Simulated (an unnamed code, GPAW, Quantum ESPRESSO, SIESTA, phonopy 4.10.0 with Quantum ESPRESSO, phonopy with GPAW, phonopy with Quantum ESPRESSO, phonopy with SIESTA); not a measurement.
**TiS2 (P-3m1): frozen phonons in the unit cell**

Wanted: relaxed cell and Γ modes of TiS2 (P-3m1), from more than one program.

Method: DFT LDA, plane waves, GBRV ultrasoft pseudopotentials (first level), in Quantum ESPRESSO 7.5.

The database entry behind the starting cell is an old determination (1949), so it need not match the best structure at ambient conditions.

## (1) The structure

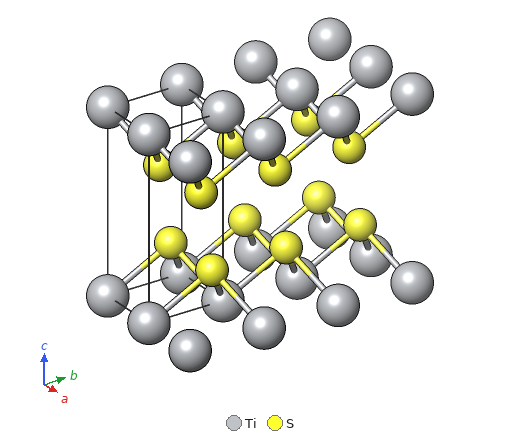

The cell as given, slightly off an axis (titanium light grey, sulfur yellow). 2×3×1 cells are drawn. Bonds to atoms that aren't drawn are left out. Some periodic images of atoms are drawn too.

## (2) A probe with smearing

A cheap run with smearing and empty bands tells whether the crystal has a gap, which sets the smearing width and the k meshes later on.

This step: DFT LDA, scalar-relativistic, plane waves, PAW; PAW set soft_1 (unnamed code).

input.yaml

```yaml
crystal:
  lattice:
    - [3.412, 0.0, 0.0]
    - [-1.706, 2.9548786777, 0.0]
    - [0.0, 0.0, 5.695]
  atoms:
    - { symbol: Ti, position: [0.0, 0.0, 0.0] }
    - { symbol: S, position: [0.3333333333, 0.6666666667, 0.25] }
    - { symbol: S, position: [0.6666666667, 0.3333333333, 0.75] }
kpoints:
  mp_grid: { grid: [6, 6, 4] }
hamiltonian:
  xc: lda
  pseudopotentials: { kind: paw, paw: { folder: soft_1 }, xc_functional: pbe }
scf:
  occupations: { method: gaussian, width: 0.1 }
output:
  forces: true
  stress: true
  eigenvalues: true
```

Launch:

```sh
$ dft run input.yaml --threads 4 --pin off --max-ram 9216MiB --backend cpu --events-out ev --progress --plain --runs-dir out
```

Numbers of over 12 decimals in the logs are rounded to 6 here.

The program printed:

```text
Engine: dft, x86_64-unknown-linux-gnu
Pseudopotentials: kind: paw
Pseudopotential: Ti, paw, valence charge 12, recommended cutoff 420 eV (normal), soft_1/Ti.paw
Pseudopotential: S, paw, valence charge 6, recommended cutoff 420 eV (normal), soft_1/S.paw
Functional definition: SPW92
  exchange = slater_x
  correlation = pw_c
Crystal: 3 atoms, lattice volume = 57.417 Å³
Basis set: ecut = 420 eV, 1123 PW (Γ)
Bands: 16, of which v1, the nominal top of the filled ones, is band 12 counted from 1 (11 counted from 0)
Symmetry: 12 space group operations
Space group: P-3m1 (ITA 164), of the structure as read, at distance tolerance 3.9e-5 Å
k-points: 24 of 144
Non-local potential: Ti, projectors of the file, l = 0: 3, l = 1: 2, l = 2: 3, l = 3: 1
Non-local potential: S, projectors of the file, l = 0: 2, l = 1: 2, l = 2: 1
PAW form: soft (Blöchl's): semilocal exchange-correlation on the pseudo side does not see the compensation charge
[...]
E_ewald      = -1389.101467
  E_core_change = 0.632346  (= ΣΔE_core)
  E_smearing   = -0.005945  (= −TS)
  E_closure    = 0.000000  (closes the sum)
  Σ components = -4193.388708   (vs F -4193.388708, Δ=0.00e0)
--- Forces (eV/Å), atoms counted from 1 ---
  atom   1  Ti    -0.00000000    -0.00000000     0.00000000
  atom   2  S     -0.00000000     0.00000000    -0.41511243
  atom   3  S      0.00000000    -0.00000000     0.41511243
  max |Σ_I F_I| component: 1.85e-17 eV/Å
--- Stress (GPa, compression-positive) ---
       -6.771737       0.000000       0.000000
        0.000000      -6.771737      -0.000000
        0.000000      -0.000000      -5.135379
  P = ⅓ Tr σ = -6.2263 GPa (-62.263 kbar)
--- Band table (eV; the first three rows and the last of 24) ---
  k-point 0: bands = [... 8 lower, 4.7749, 7.5408, 7.6348, 7.6348, 7.9697, 7.9697, 8.3640, 10.9841]
  k-point 1: bands = [... 8 lower, 4.7971, 6.3382, 7.5423, 7.5423, 7.9610, 7.9610, 8.8161, 11.1378]
  k-point 2: bands = [... 8 lower, 4.8202, 5.0419, 7.4549, 7.4549, 7.9506, 7.9506, 8.9799, 11.2929]
  k-point 23: bands = [... 8 lower, 3.7049, 4.4872, 5.3613, 5.3613, 8.6398, 8.9391, 8.9391, 11.1835]
[key lines of the parts left out:]
SCF converged after 8 iterations
Free energy (F): -4193.388708 eV
Fermi energy:    7.536214 eV
```

Run time: 1.9 s. Hardware: 4 threads of Intel Xeon at 2.50GHz (Skylake/Cascade Lake), shared host; peak memory 0.34 GiB; 3.5 s of CPU time.

Numbers from this step:

```
pressure          : -6.226 GPa
volume per atom   : 19.14 Å³
gap on the k-mesh : 0 eV
```

No gap opens on this mesh, so smearing is kept; the start stands at -6.2 GPa.

## (3) The level's own cell, Quantum ESPRESSO LDA

A level has its own equilibrium cell, which is sought here; levels that aren't relaxed below take the first one's cell. Plane waves with GBRV ultrasoft potentials: the basis doesn't move with the atoms and converges with the cutoff.

This step: DFT LDA, plane waves, GBRV ultrasoft pseudopotentials (Quantum ESPRESSO 7.5).

relax.py

```python
import os
import numpy as np
from ase.io import read, write
from ase.calculators.espresso import Espresso, EspressoProfile
from ase.constraints import FixSymmetry
from ase.optimize import BFGS
from ase.filters import FrechetCellFilter

def calculator(label):
    return Espresso(profile=EspressoProfile(command='mpirun -n 4 pw.x -nk 4', pseudo_dir=os.path.abspath('pseudo')), directory=label,
                    pseudopotentials={'Ti': 'Ti.upf', 'S': 'S.upf'}, kpts=(15, 15, 8),
                    input_data=dict(ecutwfc=54.0, ecutrho=324.0, occupations='smearing', smearing='fd', degauss=0.00735, conv_thr=1e-10,
                                    mixing_beta=0.7, electron_maxstep=200, tprnfor=True, tstress=True))

atoms = read('POSCAR')
atoms.set_constraint(FixSymmetry(atoms, symprec=1e-3))
atoms.calc = calculator('relax')
opt = BFGS(FrechetCellFilter(atoms), trajectory='relax.traj')
if not opt.run(fmax=0.002, steps=80):
    raise RuntimeError('relaxation not converged')
print('cell', atoms.cell.cellpar().round(4), 'volume per atom', round(atoms.get_volume() / len(atoms), 4))
```

POSCAR

```
Ti S 
 1.0000000000000000
     3.4119999999999999    0.0000000000000000    0.0000000000000000
    -1.7060000000000000    2.9548786777000000    0.0000000000000000
     0.0000000000000000    0.0000000000000000    5.6950000000000003
 Ti  S  
   1   2
Direct
  0.0000000000000000  0.0000000000000000  0.0000000000000000
  0.3333333333000000  0.6666666667000000  0.2500000000000000
  0.6666666667000000  0.3333333333000000  0.7500000000000000
```

Launch:

```sh
$ python relax.py
```

The program printed:

```text
[banners, grids, parts of the stress and lines that vanish by symmetry left out]
[clock times left out]
Step          Energy          fmax
BFGS:    0    -2281.918802        0.799435
BFGS:    1    -2281.944341        0.643443
BFGS:    2    -2281.978212        0.311025
BFGS:    3    -2281.981260        0.282640
[...]
BFGS:    9    -2282.007820        0.025713
BFGS:   10    -2282.008042        0.001505
cell [  3.3141   3.3141   5.441   90.      90.     120.    ] volume per atom 17.251
```

The steps of the relaxation:

| step | energy less that of the first step (eV) | largest force (eV/Å) | volume (Å³) |
| --- | --- | --- | --- |
| 1 | 0.0000 | 0.4272 | 57.42 |
| 2 | -0.0255 | 0.2458 | 56.81 |
| 3 | -0.0594 | 0.3148 | 54.90 |
| 4 | -0.0625 | 0.2861 | 54.79 |
| 5 | -0.0803 | 0.0181 | 53.00 |
| 6 | -0.0807 | 0.0303 | 53.06 |
| 7 | -0.0827 | 0.0651 | 53.10 |
| 8 | -0.0856 | 0.0856 | 52.85 |
| 9 | -0.0881 | 0.0669 | 52.23 |
| 10 | -0.0890 | 0.0269 | 51.87 |
| 11 | -0.0892 | 0.0001 | 51.75 |

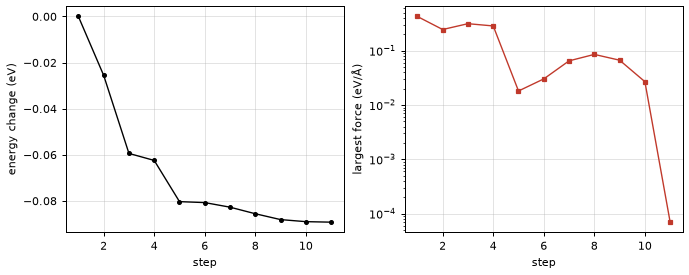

Energy and largest force along the relaxation.

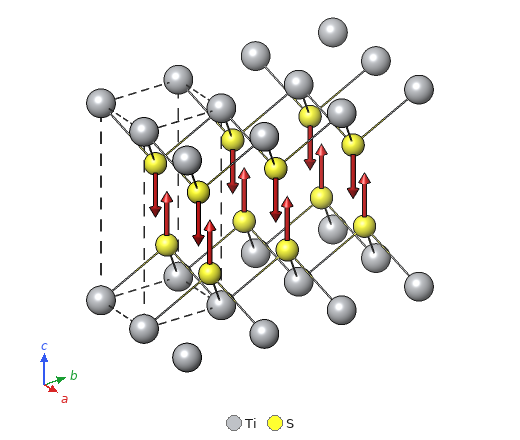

Displacements in the relaxation, exaggerated, measured against the changing cell; the longest in the cell stands for 0.06 Å. Bonds to atoms that aren't drawn are left out. 2×3×1 cells are drawn. Some periodic images of atoms are drawn too.

| conventional cell, symmetrised | before | after | change |
| --- | --- | --- | --- |
| a (Å) | 3.412 | 3.314 | -2.9 % |
| b (Å) | 3.412 | 3.314 | -2.9 % |
| c (Å) | 5.695 | 5.441 | -4.5 % |
| volume (Å³/atom) | 19.14 | 17.25 | -9.9 % |

The atoms that moved most (Å, as changes of fractional coordinates times the final cell):

| atom | dx | dy | dz | length |
| --- | --- | --- | --- | --- |
| S2 | 0.000 | 0.000 | 0.063 | 0.063 |
| S3 | 0.000 | 0.000 | -0.063 | 0.063 |

Final coordinates:

```
Ti S
1.0
     3.31409    0.00000    0.00000
    -1.65705    2.87009    0.00000
     0.00000    0.00000    5.44097
Ti S
1 2
Direct
  0.00000 0.00000 0.00000
  0.33333 0.66667 0.26153
  0.66667 0.33333 0.73847
```

Worked out from the results:

- volume per atom: 17.25 Å³

The cutoff is raised for this step, since the stress converges more slowly than the forces and a low one would shrink the cell.

## (4) Displaced cells, Quantum ESPRESSO LDA (own cell)

At the zone centre all cells move alike, so single atoms of the unit cell are moved, by 0.02 Å along the few directions that symmetry leaves unlike.

forces.py

```python
import os
import numpy as np
from ase.io import read, write
from ase.calculators.espresso import Espresso, EspressoProfile
from glob import glob

def calculator(label):
    return Espresso(profile=EspressoProfile(command='mpirun -n 4 pw.x -nk 4', pseudo_dir=os.path.abspath('pseudo')), directory=label,
                    pseudopotentials={'Ti': 'Ti.upf', 'S': 'S.upf'}, kpts=(15, 15, 8),
                    input_data=dict(ecutwfc=40.0, ecutrho=240.0, occupations='smearing', smearing='fd', degauss=0.00735, conv_thr=1e-10,
                                    mixing_beta=0.7, electron_maxstep=200, tprnfor=True, tstress=False))

forces = []
for name in sorted(glob('POSCAR-*')):
    atoms = read(name, format='vasp')
    atoms.calc = calculator(name.replace('POSCAR', 'disp'))
    forces.append(atoms.get_forces())
    print(name, 'energy', round(atoms.get_potential_energy(), 6), 'eV  largest force', round(float(abs(forces[-1]).max()), 5), 'eV/A', flush=True)
np.save('forces.npy', np.array(forces))
```

POSCAR

```
Ti S 
 1.0000000000000000
     3.3140935222182364    0.0000000000000000    0.0000000000000000
    -1.6570467861091183    2.8700891663246839    0.0000000000000000
     0.0000000000000000    0.0000000000000000    5.4409676999999999
 Ti  S  
   1   2
Direct
  0.0000000000000000  0.0000000000000000  0.0000000000000000
  0.3333333333333333  0.6666666666666666  0.2615307000000000
  0.6666666666666666  0.3333333333333333  0.7384693000000000
```

displace.py

```python
import phonopy
from phonopy.interface.calculator import read_crystal_structure, write_supercells_with_displacements

cell, info = read_crystal_structure('POSCAR', interface_mode='vasp')
ph = phonopy.Phonopy(cell, supercell_matrix=[1, 1, 1], primitive_matrix='P')
ph.generate_displacements(distance=0.02)
write_supercells_with_displacements('vasp', ph.supercell, ph.supercells_with_displacements)
ph.save('phonopy_disp.yaml')
print(len(ph.supercells_with_displacements), 'displaced supercells of', len(ph.supercell), 'atoms')
```

Launch:

```sh
$ python displace.py
$ python forces.py
```

The program printed:

```text
POSCAR-001 energy -2282.00421 eV  largest force 0.26077 eV/A
POSCAR-002 energy -2282.004893 eV  largest force 0.18122 eV/A
POSCAR-003 energy -2282.004823 eV  largest force 0.18601 eV/A
```

The largest force components lie between 0.18 and 0.26 eV/Å. The forces are taken at 40 Ry, well under the cutoff of the relaxation, so they carry a larger basis error.

## (5) Force constants by phonopy, Quantum ESPRESSO LDA (own cell)

Forces over shifts give the constants, symmetry fills in the rest, and the drift of the forces is removed so that the acoustic modes vanish at Γ.

phonons.py

```python
import numpy as np
import phonopy

ph = phonopy.load('phonopy_disp.yaml', produce_fc=False, is_nac=False)
f = np.load('forces.npy')
ph.forces = f - f.mean(axis=1, keepdims=True)
ph.produce_force_constants()
ph.symmetrize_force_constants()
ph.run_qpoints([[0, 0, 0]])
print('THz', np.round(ph.qpoints.frequencies[0], 3))
ph.set_irreps([0, 0, 0], degeneracy_tolerance=0.05)
ph.show_irreps()
```

Launch:

```sh
$ python phonons.py
```

The program printed:

```text
THz [-0.    -0.     0.     5.918  5.918  7.428  7.428 10.282 11.666]

-------------------------------
  Irreducible representations
-------------------------------
q-point: [0. 0. 0.]
Point group: -3m
Point group at q-point: -3m

Original rotation matrices:

     1         2         3         4         5         6
 --------  --------  --------  --------  --------  --------
  1  0  0  -1  0  0   0 -1  0   0  1  0  -1  1  0   1 -1  0
  0  1  0   0 -1  0   1 -1  0  -1  1  0  -1  0  0   1  0  0
  0  0  1   0  0 -1   0  0  1   0  0 -1   0  0  1   0  0 -1

     7         8         9        10        11        12
 --------  --------  --------  --------  --------  --------
  0  1  0   0 -1  0   1 -1  0  -1  1  0  -1  0  0   1  0  0
  1  0  0  -1  0  0   0 -1  0   0  1  0  -1  1  0   1 -1  0
  0  0 -1   0  0  1   0  0 -1   0  0  1   0  0 -1   0  0  1

Transformation matrix:

 1.000 -0.000  0.000
 0.000  1.000  0.000
 0.000  0.000  1.000

Rotation matrices after transformation matrix:

     E         i        C3        S6        C3        S6
 --------  --------  --------  --------  --------  --------
  1  0  0  -1  0  0   0 -1  0   0  1  0  -1  1  0   1 -1  0
  0  1  0   0 -1  0   1 -1  0  -1  1  0  -1  0  0   1  0  0
  0  0  1   0  0 -1   0  0  1   0  0 -1   0  0  1   0  0 -1

    C2'       sgd       C2'       sgd       C2'       sgd
 --------  --------  --------  --------  --------  --------
  0  1  0   0 -1  0   1 -1  0  -1  1  0  -1  0  0   1  0  0
  1  0  0  -1  0  0   0 -1  0   0  1  0  -1  1  0   1 -1  0
  0  0 -1   0  0  1   0  0 -1   0  0  1   0  0 -1   0  0  1

Character table:

  1 (  -0.000): Not found. Try adjusting tolerance value in IRREPS.
    ( 3,   0.0) ( 3, 180.0) ( 0,   0.0) ( 0,   0.0) ( 0,   0.0) ( 0,   0.0)
    ( 1, 180.0) ( 1,   0.0) ( 1, 180.0) ( 1,   0.0) ( 1, 180.0) ( 1,   0.0)

  4 (   5.918): Eu
    ( 2,   0.0) ( 2, 180.0) ( 1, 180.0) ( 1,   0.0) ( 1, 180.0) ( 1,   0.0)
    ( 0,   0.0) ( 0,   0.0) ( 0,   0.0) ( 0,   0.0) ( 0,   0.0) ( 0,   0.0)

  6 (   7.428): Eg
    ( 2,   0.0) ( 2,   0.0) ( 1, 180.0) ( 1, 180.0) ( 1, 180.0) ( 1, 180.0)
    ( 0,   0.0) ( 0,   0.0) ( 0,   0.0) ( 0,   0.0) ( 0,   0.0) ( 0,   0.0)

  8 (  10.282): A1g
    ( 1,   0.0) ( 1,   0.0) ( 1,   0.0) ( 1,   0.0) ( 1,   0.0) ( 1,   0.0)
    ( 1,   0.0) ( 1,   0.0) ( 1,   0.0) ( 1,   0.0) ( 1,   0.0) ( 1,   0.0)

  9 (  11.666): A2u
    ( 1,   0.0) ( 1, 180.0) ( 1,   0.0) ( 1, 180.0) ( 1,   0.0) ( 1, 180.0)
    ( 1, 180.0) ( 1,   0.0) ( 1, 180.0) ( 1,   0.0) ( 1, 180.0) ( 1,   0.0)
```

Numbers from this step:

```
highest optical zone-centre mode (no LO-TO term) : 389.1 cm⁻¹
lowest optical zone-centre mode                  : 197.4 cm⁻¹
```

No LO-TO term; unit eigenvectors of the mass-weighted matrix. The modes at Γ (shares of kinetic energy by element, %):

| mode | frequency (cm⁻¹) | Ti % | S % |
| --- | --- | --- | --- |
| 1 | 0.0 | 43 | 57 |
| 2 | 0.0 | 43 | 57 |
| 3 | 0.0 | 43 | 57 |
| 4 | 197.4 | 57 | 43 |
| 5 | 197.4 | 57 | 43 |
| 6 | 247.8 | 0 | 100 |
| 7 | 247.8 | 0 | 100 |
| 8 | 343.0 | 0 | 100 |
| 9 | 389.1 | 57 | 43 |

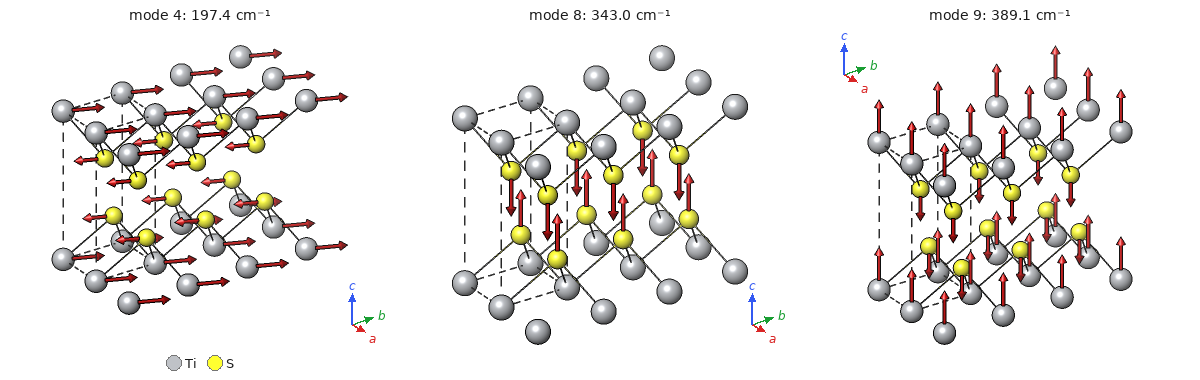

Displacement patterns of modes 4, 8 and 9 at Γ; arrows are exaggerated. Bonds to atoms that aren't drawn are left out. 2×3×1 cells are drawn. Some periodic images of atoms are drawn too.

The lowest optical mode at Γ lies at 197 cm⁻¹.

## (6) Relaxing the cell, GPAW LDA

A level has its own equilibrium cell, which is sought here; levels that aren't relaxed below take the first one's cell. Plane waves don't move with the atoms and converge with the cutoff; the PAW setups add fixed atomic parts.

This step: DFT LDA, scalar-relativistic, plane waves, GPAW PAW setups (GPAW 26.7.0).

relax.py

```python
import os
import numpy as np
from ase.io import read, write
from gpaw import GPAW, PW, FermiDirac
from ase.constraints import FixSymmetry
from ase.optimize import BFGS
from ase.filters import FrechetCellFilter

def calculator(label):
    return GPAW(mode=PW(650), xc='LDA', kpts={'size': (15, 15, 8), 'gamma': True}, occupations=FermiDirac(0.1),
                convergence={'forces': 1e-4, 'density': 1e-7}, maxiter=200, txt=label + '.txt')

atoms = read('POSCAR')
atoms.set_constraint(FixSymmetry(atoms, symprec=1e-3))
atoms.calc = calculator('relax')
opt = BFGS(FrechetCellFilter(atoms), trajectory='relax.traj')
if not opt.run(fmax=0.002, steps=80):
    raise RuntimeError('relaxation not converged')
print('cell', atoms.cell.cellpar().round(4), 'volume per atom', round(atoms.get_volume() / len(atoms), 4))
```

POSCAR is that of step 4.

Launch:

```sh
$ mpirun -n 4 gpaw python relax.py
```

The program printed:

```text
[clock times left out]
Step          Energy          fmax
BFGS:    0      -20.950875        0.038257
BFGS:    1      -20.950927        0.029402
BFGS:    2      -20.951006        0.022470
BFGS:    3      -20.950997        0.023911
BFGS:    4      -20.950828        0.023744
BFGS:    5      -20.950705        0.015303
[...]
BFGS:    9      -20.950656        0.004981
BFGS:   10      -20.950663        0.002764
BFGS:   11      -20.950663        0.000654
cell [  3.3137   3.3137   5.4232  90.      90.     120.    ] volume per atom 17.1903
cell [  3.3137   3.3137   5.4232  90.      90.     120.    ] volume per atom 17.1903
cell [  3.3137   3.3137   5.4232  90.      90.     120.    ] volume per atom 17.1903
cell [  3.3137   3.3137   5.4232  90.      90.     120.    ] volume per atom 17.1903
```

The steps of the relaxation:

| step | energy less that of the first step (eV) | largest force (eV/Å) | volume (Å³) |
| --- | --- | --- | --- |
| 1 | 0.0000 | 0.0383 | 51.75 |
| 2 | -0.0001 | 0.0294 | 51.76 |
| 3 | -0.0001 | 0.0038 | 51.77 |
| 4 | -0.0001 | 0.0008 | 51.76 |
| 5 | 0.0000 | 0.0120 | 51.66 |
| 6 | 0.0002 | 0.0097 | 51.59 |
| 7 | 0.0002 | 0.0031 | 51.56 |
| 8 | 0.0002 | 0.0000 | 51.56 |
| 9 | 0.0002 | 0.0034 | 51.56 |
| 10 | 0.0002 | 0.0047 | 51.57 |
| 11 | 0.0002 | 0.0028 | 51.57 |
| 12 | 0.0002 | 0.0007 | 51.57 |

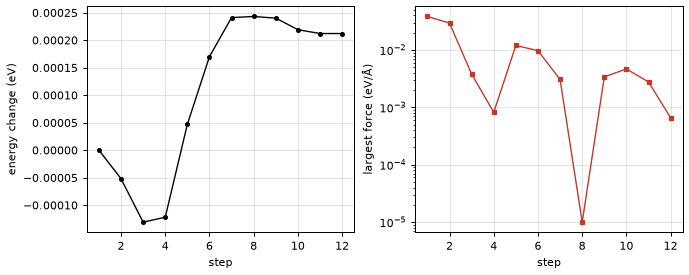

Energy and largest force along the relaxation.

| conventional cell, symmetrised | before | after | change |
| --- | --- | --- | --- |
| a (Å) | 3.314 | 3.314 | -0.0 % |
| b (Å) | 3.314 | 3.314 | -0.0 % |
| c (Å) | 5.441 | 5.423 | -0.3 % |
| volume (Å³/atom) | 17.25 | 17.19 | -0.4 % |

Final coordinates:

```
CELL_PARAMETERS angstrom
3.31367 0.00000 0.00000
-1.65683 2.86972 0.00000
0.00000 0.00000 5.42320
ATOMIC_POSITIONS crystal
Ti 0.00000 0.00000 0.00000
S 0.33333 0.66667 0.26278
S 0.66667 0.33333 0.73722
```

Numbers from this step:

* volume per atom: 17.19 Å³

Its volume is 0.4 % below that of the first level. The cutoff is raised for this step, since the stress converges more slowly than the forces and a low one would shrink the cell.

## (7) Displaced cells, GPAW LDA (own cell)

forces.py

```python
import os
import numpy as np
from ase.io import read, write
from gpaw import GPAW, PW, FermiDirac
from glob import glob
from ase.parallel import parprint, world

def calculator(label):
    return GPAW(mode=PW(600), xc='LDA', kpts={'size': (15, 15, 8), 'gamma': True}, occupations=FermiDirac(0.1),
                convergence={'forces': 1e-4, 'density': 1e-7}, maxiter=200, txt=label + '.txt')

forces = []
for name in sorted(glob('POSCAR-*')):
    atoms = read(name, format='vasp')
    atoms.calc = calculator(name.replace('POSCAR', 'disp'))
    forces.append(atoms.get_forces())
    parprint(name, 'energy', round(atoms.get_potential_energy(), 6), 'eV  largest force', round(float(abs(forces[-1]).max()), 5), 'eV/A', flush=True)
if world.rank == 0:
    np.save('forces.npy', np.array(forces))
```

POSCAR

```
Ti S 
 1.0000000000000000
     3.3136681763790685    0.0000000000000000    0.0000000000000000
    -1.6568340881895347    2.8697208204563269    0.0000000000000000
     0.0000000000000000    0.0000000000000000    5.4231968000000004
 Ti  S  
   1   2
Direct
  0.0000000000000000  0.0000000000000000  0.0000000000000000
  0.3333333333333333  0.6666666666666666  0.2627781000000000
  0.6666666666666665  0.3333333333333333  0.7372219000000000
```

displace.py is that of step 4.

Launch:

```sh
$ python displace.py
$ mpirun -n 4 gpaw python forces.py
```

The program printed:

```text
POSCAR-001 energy -20.922278 eV  largest force 0.26237 eV/A
POSCAR-002 energy -20.922728 eV  largest force 0.18272 eV/A
POSCAR-003 energy -20.923039 eV  largest force 0.18701 eV/A
```

Worked out from the results:

```
net force left over, by displaced cell : 0, 1.00e-5, 0 eV/Å
```

The largest force components lie between 0.18 and 0.26 eV/Å.

(Part 1 of 2 ends here.)

[Host names and launcher messages were left out of these logs when they were recorded.]

[Logs are printed without paths, hosts, clocks, repeated set-up lines and the standing remarks that a program may print on its own settings, such as how far it seeks lower states.]

[Hosts, paths, dates, database ids (printed as entryN), source tags and the programs' standing remarks are cut or masked in the printed files.]
